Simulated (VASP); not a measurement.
# GaCuSe2: the band gap up a ladder of functionals, part 2 of 2

Which functional reproduces the measured band gap of GaCuSe2, and what does it cost? The start is a cell from a database of measured crystal structures.

VASP 6.6.1, plane waves and PAW; the level of theory is named at each step.

So far, least gap on mesh and path (eV): step 2 (bands, level LDA) 0.121; step 5 (bands, level r2SCAN) 0.630; step 6 (bands, level TB-mBJ) 1.13; step 7 (bands, level BLYP) 0.243; step 8 (bands, level TPSS) 0.365.

### 9. Starting orbitals for the hybrid

This step: PBE; plane waves and PAW (Ga_d, Cu, Se) (VASP 6.6.1).

A hybrid converges badly from random orbitals, so a cheap semilocal run writes a WAVECAR on the same mesh first.

Input file INCAR:

```
SYSTEM = GaCuSe2
PREC = Accurate
ENCUT = 400
EDIFF = 1E-05
NELM = 100
ISMEAR = 0
SIGMA = 0.02
LREAL = .FALSE.
ALGO = Normal
GGA = PE
NBANDS = 44
LASPH = .TRUE.
LORBIT = 11
LWAVE = .TRUE.
LCHARG = .FALSE.
KPAR = 8
```

Input file POSCAR:

```
GaCuSe2
1.0
   -2.8095500000      2.8095500000      5.5130000000
    2.8095500000     -2.8095500000      5.5130000000
    2.8095500000      2.8095500000     -5.5130000000
Ga Cu Se
2 2 4
Direct
    0.5000000000      0.5000000000      0.0000000000
    0.2500000000      0.7500000000      0.5000000000
    0.0000000000      0.0000000000      0.0000000000
    0.7500000000      0.2500000000      0.5000000000
    0.3750000000      0.3756200000      0.5006200000
    0.6243800000      0.1250000000      0.9993800000
    0.8750000000      0.8743800000      0.4993800000
    0.1256200000      0.6250000000      0.0006200000
```

Input file KPOINTS:

```
Automatic mesh
0
Gamma
4 4 4
0 0 0
```

Potentials, in the order of the species: Ga_d, Cu and Se (PBE family, release 64).

On the command line:

```
mpirun -np 8 vasp_std
```

Elapsed: 13 s, on 8 MPI ranks of Intel Xeon 6975P-C (Granite Rapids), shared host; peak memory 2.8 GiB; 1.7 min of CPU time.

The gap is read on the k-mesh alone, so it is an upper bound where the band edges lie off the mesh. At this level the cell is under a pressure of 2.6 GPa, so at these settings it is away from equilibrium.

This step gave:

```
electronic steps               : 14
bands                          : 44
free energy (TOTEN)            : -31.02 eV
Fermi energy                   : 4.132 eV
pressure                       : 2.609 GPa
gap on the k-mesh              : 0.2483 eV
least direct gap on the k-mesh : 0.2483 eV
```

Force by atom:

```tsv
atom	x (eV/Å)	y (eV/Å)	z (eV/Å)	size
Ga1	0.000	0.000	0.000	0.000
Ga2	0.000	0.000	0.000	0.000
Cu3	0.000	0.000	0.000	0.000
Cu4	0.000	0.000	0.000	0.000
Se5	-0.374	0.000	0.000	0.374
Se6	0.000	0.374	0.000	0.374
Se7	0.374	0.000	0.000	0.374
Se8	0.000	-0.374	0.000	0.374
```

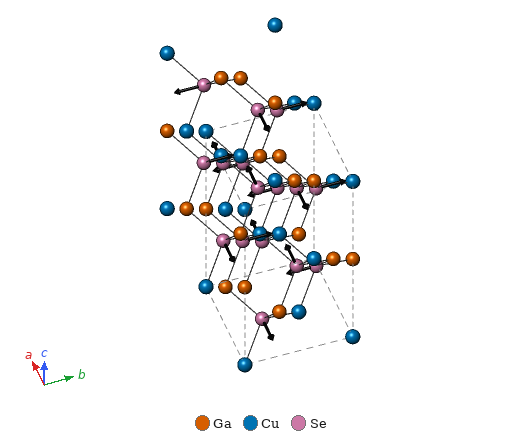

Force as arrows, the longest 0.374 eV/Å. Bonds to atoms that aren't drawn are left out. 2×1×1 conventional cells are drawn. Some periodic images of atoms are drawn too.

### 10. Bands with HSE06

This step: HSE06; plane waves and PAW (Ga_d, Cu, Se) (VASP 6.6.1).

HSE06 mixes in a quarter of exact exchange at short range, at far higher cost; in semiconductors this cures much of the gap error, while metals seldom gain.

Input file INCAR:

```
SYSTEM = GaCuSe2
PREC = Accurate
ENCUT = 400
EDIFF = 1E-06
NELM = 100
ISMEAR = 0
SIGMA = 0.02
LREAL = .FALSE.
ALGO = Normal
LHFCALC = .TRUE.
AEXX = 0.25
GGA = PE
HFSCREEN = 0.2
LASPH = .TRUE.
NBANDS = 44
PRECFOCK = Fast
LORBIT = 11
LWAVE = .FALSE.
LCHARG = .FALSE.
KPAR = 8
```

POSCAR is that of step 9.

KPOINTS is that of step 9.

Input file KPOINTS_OPT:

```
Line mode
6
Line-mode
Reciprocal
  0.00000000   0.00000000   0.00000000 GAMMA
  0.00000000   0.00000000   0.50000000 X

  0.00000000   0.00000000   0.50000000 X
 -0.12985765   0.12985765   0.50000000 Y

 -0.12985765   0.12985765   0.50000000 Y
 -0.31492883   0.31492883   0.31492883 S

 -0.31492883   0.31492883   0.31492883 S
  0.00000000   0.00000000   0.00000000 GAMMA

  0.00000000   0.00000000   0.00000000 GAMMA
  0.50000000   0.50000000  -0.50000000 Z

  0.50000000   0.50000000  -0.50000000 Z
  0.31492883   0.68507117  -0.31492883 S1

  0.31492883   0.68507117  -0.31492883 S1
  0.00000000   0.50000000   0.00000000 N

  0.00000000   0.50000000   0.00000000 N
  0.25000000   0.25000000   0.25000000 P

  0.25000000   0.25000000   0.25000000 P
  0.50000000   0.50000000  -0.12985765 Y1

  0.50000000   0.50000000  -0.12985765 Y1
  0.50000000   0.50000000  -0.50000000 Z

  0.00000000   0.00000000   0.50000000 X
  0.25000000   0.25000000   0.25000000 P
```

The WAVECAR or CHGCAR of an earlier step is read.

On the command line:

```
mpirun -np 8 vasp_std
```

It took 81 min on 8 MPI ranks.

The run was cut off at its time limit.

More ranks or a longer limit would be the way on.

### 11. Bands with HSEsol

This step: HSEsol; plane waves and PAW (Ga_d, Cu, Se) (VASP 6.6.1).

HSEsol is the screened hybrid built on PBEsol.

INCAR: that of step 10 with these lines changed.

```diff
@@ -11,3 +11,3 @@
 AEXX = 0.25
-GGA = PE
+GGA = PS
 HFSCREEN = 0.2
```

POSCAR is that of step 10.

KPOINTS is that of step 10.

KPOINTS_OPT is that of step 10.

On the command line:

```
mpirun -np 8 vasp_std
```

Wall time 81 min (8 MPI ranks).

The run was cut off at its time limit.

More ranks or a longer limit would be the way on.

### 12. Bands with B3LYP

This step: B3LYP; plane waves and PAW (Ga_d, Cu, Se) (VASP 6.6.1).

B3LYP, with a fifth of exact exchange, was fitted to molecules.

INCAR: that of step 11 with these lines changed.

```diff
@@ -10,5 +10,7 @@
 LHFCALC = .TRUE.
-AEXX = 0.25
-GGA = PS
-HFSCREEN = 0.2
+AEXX = 0.2
+GGA = B3
+AGGAX = 0.72
+AGGAC = 0.81
+ALDAC = 0.19
 LASPH = .TRUE.
@@ -16,2 +18,3 @@
 PRECFOCK = Fast
+HFRCUT = -1
 LORBIT = 11
```

POSCAR is that of step 11.

KPOINTS is that of step 11.

KPOINTS_OPT is that of step 11.

On the command line:

```
mpirun -np 8 vasp_std
```

Wall time 46 min (8 MPI ranks).

The run was cut off at its time limit.

More ranks or a longer limit would be the way on.

### 13. The ladder as a table

This step: ladder of functionals on one cell; plane waves and PAW (VASP 6.6.1).

This step runs nothing: it gathers the runs above.

A gap of 0 means none; cost is the wall time of each run, as given at its step, times its ranks, without the set-up around it. Results by level, by row:

```tsv
level	gap (eV)	least direct gap (eV)	pressure (GPa)	cost (core minutes)
LDA	0.121	0.121	-2.92	9.47
PBEsol	0.178	0.178	-0.77	10.1
PBE	0.25	0.25	2.8	10.1
r2SCAN	0.63	0.63	0.13	31.1
TB-mBJ	1.128	1.128	-	19.3
BLYP	0.243	0.243	6.94	12.1
TPSS	0.365	0.365	1.35	30.8
```

### 14. Summary of results

```
gap, LDA    : 0.121 eV
gap, PBEsol : 0.178 eV
gap, PBE    : 0.250 eV
gap, r2SCAN : 0.630 eV
gap, TB-mBJ : 1.13 eV
gap, BLYP   : 0.243 eV
gap, TPSS   : 0.365 eV
```

In words: For GaCuSe2 the functional decides between a gap of 0.121 eV (LDA) and 1.13 eV (TB-mBJ), while across these levels the cost spans a factor of 3.3. No level that was run brings the gap within 0.15 eV of experiment (a bound picked here). The measured gap holds spin-orbit coupling, which only the runs so named include; it raises a p-like valence top, so a match without it is partly luck. All levels use one geometry and one mesh, kept coarse to afford the hybrids, so no gap here is fully converged. Costs come from a shared host. Not obtained: HSE06, because the run hit its time limit. Not obtained: HSEsol, because the run hit its time limit. Not obtained: B3LYP, because the run hit its time limit. Spin-orbit coupling is left out; it would split some degenerate bands. These are single-particle gaps of a static lattice, without excitons or temperature.

Computed beside measured:

| quantity | measured | LDA | PBEsol | PBE | r2SCAN | TB-mBJ | BLYP | TPSS |
| --- | --- | --- | --- | --- | --- | --- | --- | --- |
| band gap (least gap) (eV) | 1.7 | 0.12 (-1.58 eV) | 0.18 (-1.52 eV) | 0.25 (-1.45 eV) | 0.63 (-1.07 eV) | 1.13 (-0.57 eV) | 0.24 (-1.46 eV) | 0.37 (-1.33 eV) |

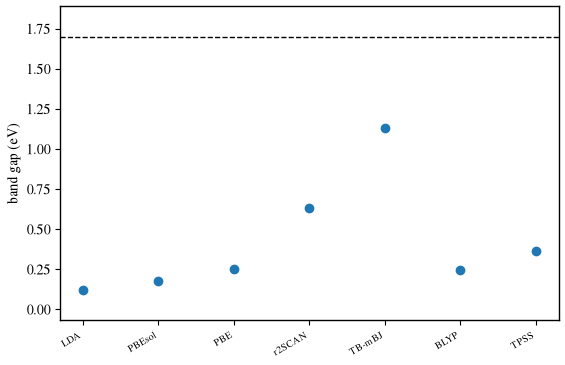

The band gap by level; the dashed line is the measured value.

Measured values from pmc:6251020 (2018).

**Verdict.** For the band gap, of the levels listed nearest comes TB-mBJ (-0.57 eV, a clear miss) and farthest LDA (-1.58 eV, a clear miss). Zero-point and thermal motion shift the measured gap. No cell relaxation is part of this session.

[Lines on the potential files, build, host, timing and source positions are cut from VASP's logs without a mark.]

[Logs are printed without paths, hosts, clocks, repeated set-up lines and the standing remarks that a program may print on its own settings, such as how far it seeks lower states.]

[Hosts, paths, dates, database ids (printed as entryN), source tags and the programs' standing remarks are cut or masked in the printed files.]

[A measured line is paired with the nearest computed mode of its activity, which favours agreement.]

[In band tables of VASP the shares of atoms and orbitals are scaled to a sum of 1 inside the atoms' spheres.]
